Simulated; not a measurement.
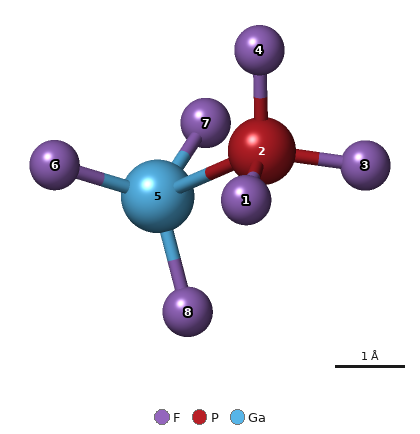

**Figure 1.** The starting structure (ball-and-stick view, seen at a tilt; atoms are numbered from 1 in the order of the input). Sticks mark near contacts.

# GaPF6: molecular dynamics (part 1 of 2)

GaPF6, SMILES F[P+](F)(F)[Ga-]([F])([F])[F], computed with RKS revPBE-d3bj/6-31G*.

The geometry comes from this level: PBE0-D4/def2-TZVP. Figures and captions count atoms from 1; the log counts them from 0 in places.

Input
```yaml
crystal:
  periodic: [false, false, false]
  atoms:
    - {symbol: F, position_ang: [0.898643, -1.521010, 1.407162]}
    - {symbol: P, position_ang: [0.795449, -0.747430, 0.079409]}
    - {symbol: F, position_ang: [0.770730, -1.907137, -0.933764]}
    - {symbol: F, position_ang: [2.243638, -0.248680, -0.082010]}
    - {symbol: Ga, position_ang: [-1.064988, 1.000746, -0.106573]}
    - {symbol: F, position_ang: [-0.531986, 2.009213, 1.213941]}
    - {symbol: F, position_ang: [-0.711737, 1.505194, -1.739219]}
    - {symbol: F, position_ang: [-2.399739, -0.090897, 0.161053]}
basis:
  gaussian: {orbitals: "6-31G*"}
hamiltonian: {xc: {name: revPBE}, dispersion: d3bj}
md: {timestep: 1 fs, n_steps: 50, ensemble: nvt_nose_hoover, temperature: 1000, initial_velocities: maxwell_boltzmann, seed: 118}
```

Run as:
```bash
dft run in.yaml --threads 4 --pin off --events-out ev --progress --plain --max-ram 11315MiB
```

The program's output
```
Functional definition: revPBE
  name "revPBE"
  cite "Zhang & Yang, Phys. Rev. Lett. 80, 890 (1998) doi:10.1103/PhysRevLett.80.890"
  cite "Perdew, Burke & Ernzerhof, Phys. Rev. Lett. 77, 3865 (1996) doi:10.1103/PhysRevLett.77.3865"
  parameter kappa = 1.245
  parameter beta = 0.06672455060314922
  exchange = pbe_x(kappa = kappa, mu = beta*pi^2/3)
  correlation = pbe_c(beta = beta)
1362 factors; their error is unknown
mean field evaluation 1: about -77945.3581 eV, gradient 7.6e1 eV
mean field evaluation 2: about -77892.5343 eV, gradient 2.0e2 eV
mean field evaluation 4: about -77953.7182 eV, gradient 1.1e1 eV
mean field evaluation 8: about -77953.8989 eV, gradient 2.2e-1 eV
mean field evaluation 16: about -77953.8410 eV, gradient 1.2e-4 eV
mean field -77953.84098150 eV, -2864.7508170587 hartree, gradient 1.5e-5 eV, S^2 0.000000; 0 other end points of the search recorded, 0 dependent functions left out
the calculation of the forces begins
reference -77953.84105176 eV, -2864.7508196410 hartree; 50, 50 occupied and 94, 94 virtual orbitals, 1362 factors
md step     0: t =     0.00 fs  T =  1000.0 K  F+E_penalty+E_count = -77954.21636389 eV  E_kin = 0.775560 eV  conserved = -77953.44080389 eV  (27 SCF iters)
these checks for a lower state are left out or cut short: starts, cluster_reference, orbital_swaps, neighbouring_geometries, increment
1362 factors; their error is unknown
mean field -77953.82884740 eV, -2864.7503711389 hartree, gradient 2.7e-5 eV, S^2 0.000000; 0 other end points of the search recorded, 0 dependent functions left out
the calculation of the forces begins
reference -77953.82891763 eV, -2864.7503737200 hartree; 50, 50 occupied and 94, 94 virtual orbitals, 1362 factors
md step     1: t =     1.00 fs  T =   984.9 K  F+E_penalty+E_count = -77954.20451942 eV  E_kin = 0.763838 eV  conserved = -77953.44068159 eV  (27 SCF iters)
[... from here on the SCF iterations and repeated set-up lines of each step are left out, up to the last step ...]
md step     2: t =     2.00 fs  T =   961.9 K  F+E_penalty+E_count = -77954.18648667 eV  E_kin = 0.745998 eV  conserved = -77953.44049201 eV  (28 SCF iters)
md step     3: t =     3.00 fs  T =   934.7 K  F+E_penalty+E_count = -77954.16519127 eV  E_kin = 0.724924 eV  conserved = -77953.44027903 eV  (28 SCF iters)
md step     4: t =     4.00 fs  T =   907.5 K  F+E_penalty+E_count = -77954.14389323 eV  E_kin = 0.703832 eV  conserved = -77953.44009040 eV  (29 SCF iters)
md step     5: t =     5.00 fs  T =   883.9 K  F+E_penalty+E_count = -77954.12544058 eV  E_kin = 0.685530 eV  conserved = -77953.43996892 eV  (29 SCF iters)
md step     6: t =     6.00 fs  T =   866.2 K  F+E_penalty+E_count = -77954.11162379 eV  E_kin = 0.671789 eV  conserved = -77953.43993740 eV  (30 SCF iters)
md step     7: t =     7.00 fs  T =   854.9 K  F+E_penalty+E_count = -77954.10284205 eV  E_kin = 0.663017 eV  conserved = -77953.43998937 eV  (30 SCF iters)
md step     8: t =     8.00 fs  T =   848.8 K  F+E_penalty+E_count = -77954.09818251 eV  E_kin = 0.658330 eV  conserved = -77953.44009736 eV  (30 SCF iters)
md step     9: t =     9.00 fs  T =   845.8 K  F+E_penalty+E_count = -77954.09584019 eV  E_kin = 0.655962 eV  conserved = -77953.44022312 eV  (29 SCF iters)
md step    10: t =    10.00 fs  T =   843.1 K  F+E_penalty+E_count = -77954.09370914 eV  E_kin = 0.653846 eV  conserved = -77953.44032792 eV  (30 SCF iters)
md step    11: t =    11.00 fs  T =   838.3 K  F+E_penalty+E_count = -77954.08995395 eV  E_kin = 0.650170 eV  conserved = -77953.44038804 eV  (30 SCF iters)
md step    12: t =    12.00 fs  T =   830.1 K  F+E_penalty+E_count = -77954.08339506 eV  E_kin = 0.643765 eV  conserved = -77953.44039464 eV  (30 SCF iters)
md step    13: t =    13.00 fs  T =   817.8 K  F+E_penalty+E_count = -77954.07366527 eV  E_kin = 0.634256 eV  conserved = -77953.44035289 eV  (30 SCF iters)
md step    14: t =    14.00 fs  T =   802.0 K  F+E_penalty+E_count = -77954.06115814 eV  E_kin = 0.622027 eV  conserved = -77953.44027519 eV  (30 SCF iters)
md step    15: t =    15.00 fs  T =   784.0 K  F+E_penalty+E_count = -77954.04684626 eV  E_kin = 0.608032 eV  conserved = -77953.44017864 eV  (30 SCF iters)
md step    16: t =    16.00 fs  T =   765.3 K  F+E_penalty+E_count = -77954.03203226 eV  E_kin = 0.593560 eV  conserved = -77953.44007824 eV  (30 SCF iters)
md step    17: t =    17.00 fs  T =   747.8 K  F+E_penalty+E_count = -77954.01810123 eV  E_kin = 0.579982 eV  conserved = -77953.43998913 eV  (30 SCF iters)
md step    18: t =    18.00 fs  T =   733.1 K  F+E_penalty+E_count = -77954.00629615 eV  E_kin = 0.568532 eV  conserved = -77953.43992125 eV  (30 SCF iters)
md step    19: t =    19.00 fs  T =   722.2 K  F+E_penalty+E_count = -77953.99755421 eV  E_kin = 0.560144 eV  conserved = -77953.43988163 eV  (29 SCF iters)
md step    20: t =    20.00 fs  T =   716.1 K  F+E_penalty+E_count = -77953.99240141 eV  E_kin = 0.555342 eV  conserved = -77953.43987198 eV  (29 SCF iters)
md step    21: t =    21.00 fs  T =   714.6 K  F+E_penalty+E_count = -77953.99091667 eV  E_kin = 0.554209 eV  conserved = -77953.43989145 eV  (30 SCF iters)
md step    22: t =    22.00 fs  T =   717.4 K  F+E_penalty+E_count = -77953.99275190 eV  E_kin = 0.556406 eV  conserved = -77953.43993418 eV  (30 SCF iters)
md step    23: t =    23.00 fs  T =   723.7 K  F+E_penalty+E_count = -77953.99721164 eV  E_kin = 0.561247 eV  conserved = -77953.43999234 eV  (30 SCF iters)
md step    24: t =    24.00 fs  T =   732.1 K  F+E_penalty+E_count = -77954.00337242 eV  E_kin = 0.567820 eV  conserved = -77953.44005688 eV  (30 SCF iters)
md step    25: t =    25.00 fs  T =   741.6 K  F+E_penalty+E_count = -77954.01022569 eV  E_kin = 0.575126 eV  conserved = -77953.44011817 eV  (30 SCF iters)
md step    26: t =    26.00 fs  T =   750.7 K  F+E_penalty+E_count = -77954.01682186 eV  E_kin = 0.582223 eV  conserved = -77953.44016861 eV  (30 SCF iters)
md step    27: t =    27.00 fs  T =   758.6 K  F+E_penalty+E_count = -77954.02238535 eV  E_kin = 0.588338 eV  conserved = -77953.44020583 eV  (29 SCF iters)
md step    28: t =    28.00 fs  T =   764.5 K  F+E_penalty+E_count = -77954.02636702 eV  E_kin = 0.592920 eV  conserved = -77953.44023005 eV  (29 SCF iters)
md step    29: t =    29.00 fs  T =   768.0 K  F+E_penalty+E_count = -77954.02842794 eV  E_kin = 0.595621 eV  conserved = -77953.44024713 eV  (30 SCF iters)
md step    30: t =    30.00 fs  T =   768.8 K  F+E_penalty+E_count = -77954.02834796 eV  E_kin = 0.596212 eV  conserved = -77953.44026607 eV  (30 SCF iters)
md step    31: t =    31.00 fs  T =   766.5 K  F+E_penalty+E_count = -77954.02589442 eV  E_kin = 0.594448 eV  conserved = -77953.44029504 eV  (30 SCF iters)
md step    32: t =    32.00 fs  T =   760.7 K  F+E_penalty+E_count = -77954.02070684 eV  E_kin = 0.589962 eV  conserved = -77953.44033776 eV  (30 SCF iters)
md step    33: t =    33.00 fs  T =   750.7 K  F+E_penalty+E_count = -77954.01225521 eV  E_kin = 0.582229 eV  conserved = -77953.44038724 eV  (30 SCF iters)
md step    34: t =    34.00 fs  T =   735.8 K  F+E_penalty+E_count = -77953.99993035 eV  E_kin = 0.570647 eV  conserved = -77953.44043050 eV  (30 SCF iters)
md step    35: t =    35.00 fs  T =   715.3 K  F+E_penalty+E_count = -77953.98325483 eV  E_kin = 0.554755 eV  conserved = -77953.44044705 eV  (30 SCF iters)
md step    36: t =    36.00 fs  T =   689.2 K  F+E_penalty+E_count = -77953.96218529 eV  E_kin = 0.534524 eV  conserved = -77953.44041578 eV  (30 SCF iters)
md step    37: t =    37.00 fs  T =   658.4 K  F+E_penalty+E_count = -77953.93741508 eV  E_kin = 0.510658 eV  conserved = -77953.44032331 eV  (30 SCF iters)
md step    38: t =    38.00 fs  T =   625.1 K  F+E_penalty+E_count = -77953.91057219 eV  E_kin = 0.484780 eV  conserved = -77953.44016757 eV  (30 SCF iters)
md step    39: t =    39.00 fs  T =   592.4 K  F+E_penalty+E_count = -77953.88423145 eV  E_kin = 0.459449 eV  conserved = -77953.43996290 eV  (30 SCF iters)
md step    40: t =    40.00 fs  T =   564.7 K  F+E_penalty+E_count = -77953.86167815 eV  E_kin = 0.437924 eV  conserved = -77953.43974116 eV  (30 SCF iters)
md step    41: t =    41.00 fs  T =   546.3 K  F+E_penalty+E_count = -77953.84641559 eV  E_kin = 0.423670 eV  conserved = -77953.43954635 eV  (30 SCF iters)
md step    42: t =    42.00 fs  T =   541.2 K  F+E_penalty+E_count = -77953.84148673 eV  E_kin = 0.419700 eV  conserved = -77953.43942621 eV  (30 SCF iters)
md step    43: t =    43.00 fs  T =   551.7 K  F+E_penalty+E_count = -77953.84874839 eV  E_kin = 0.427854 eV  conserved = -77953.43941893 eV  (30 SCF iters)
md step    44: t =    44.00 fs  T =   578.0 K  F+E_penalty+E_count = -77953.86829186 eV  E_kin = 0.448235 eV  conserved = -77953.43953960 eV  (30 SCF iters)
md step    45: t =    45.00 fs  T =   617.6 K  F+E_penalty+E_count = -77953.89820127 eV  E_kin = 0.478965 eV  conserved = -77953.43977697 eV  (30 SCF iters)
md step    46: t =    46.00 fs  T =   665.8 K  F+E_penalty+E_count = -77953.93474037 eV  E_kin = 0.516369 eV  conserved = -77953.44009183 eV  (31 SCF iters)
md step    47: t =    47.00 fs  T =   716.3 K  F+E_penalty+E_count = -77953.97295201 eV  E_kin = 0.555557 eV  conserved = -77953.44042710 eV  (31 SCF iters)
md step    48: t =    48.00 fs  T =   762.4 K  F+E_penalty+E_count = -77954.00751719 eV  E_kin = 0.591267 eV  conserved = -77953.44072460 eV  (30 SCF iters)
md step    49: t =    49.00 fs  T =   797.8 K  F+E_penalty+E_count = -77954.03365123 eV  E_kin = 0.618746 eV  conserved = -77953.44093721 eV  (29 SCF iters)
these checks for a lower state are left out or cut short: starts, cluster_reference, orbital_swaps, neighbouring_geometries, increment
1362 factors; their error is unknown
mean field -77953.65591973 eV, -2864.7440161641 hartree, gradient 5.4e-6 eV, S^2 0.000000; 0 other end points of the search recorded, 0 dependent functions left out
the calculation of the forces begins
reference -77953.65598771 eV, -2864.7440186626 hartree; 50, 50 occupied and 94, 94 virtual orbitals, 1362 factors
1362 factors; their error is unknown
mean field evaluation 416: about -77953.6937 eV, gradient 2.9e0 eV
mean field -77953.65591973 eV, -2864.7440161641 hartree, gradient 5.4e-6 eV, S^2 0.000000; 1 other end points of the search recorded, 0 dependent functions left out
the calculation of the forces begins
reference -77953.65598771 eV, -2864.7440186626 hartree; 50, 50 occupied and 94, 94 virtual orbitals, 1362 factors
md step    50: t =    50.00 fs  T =   818.1 K  F+E_penalty+E_count = -77954.04783980 eV  E_kin = 0.634482 eV  conserved = -77953.44103744 eV  (30 SCF iters)
```

Time and hardware: the run behind this (8 atoms in its input) took 88 s of wall time on 4 threads of Arm Neoverse V2. The host was shared, and the program was a development build.
